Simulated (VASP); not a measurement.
# Density of states of YB₆

YB₆ in the cubic space group Pm3̄m, with a = 4.043 Å. Computed with LDA in VASP (8 × 8 × 8 k-points). The cell was relaxed with LDA. Zero is the Fermi level.

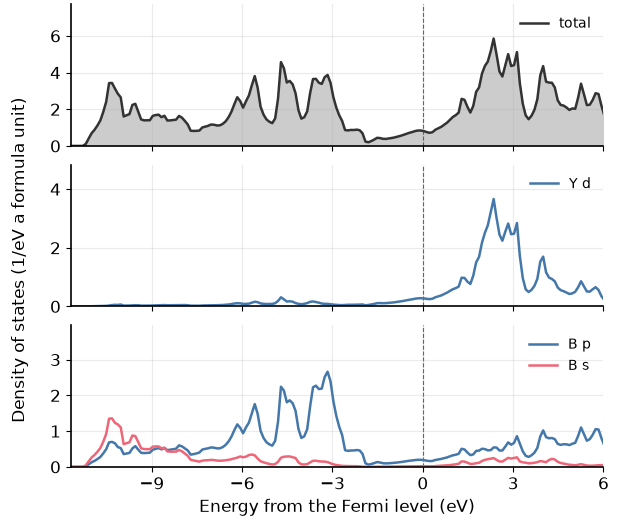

At the Fermi level there are 0.83 states per eV and formula unit; within 0.3 eV of it the states are a mix of Y d (35 %) and B p (25 %). The filled states reach without a break from zero down to about −11.2 eV and hold 19 electrons a formula unit; taken together they are mainly B p (about 45 %). Of the uppermost eV alone B p makes up only about 25 %. The run's other 10 electrons a formula unit lie deeper. Shares are parts of the total, and like the curves by orbital they count only what lies inside spheres round the atoms.

The run (VASP, SCF and DOS, LDA, YB6, 7 atoms, k-mesh 8×8×8, cutoff 420 eV) took 13 s on 4 MPI ranks of Intel Xeon 6975P-C (Granite Rapids), shared host.
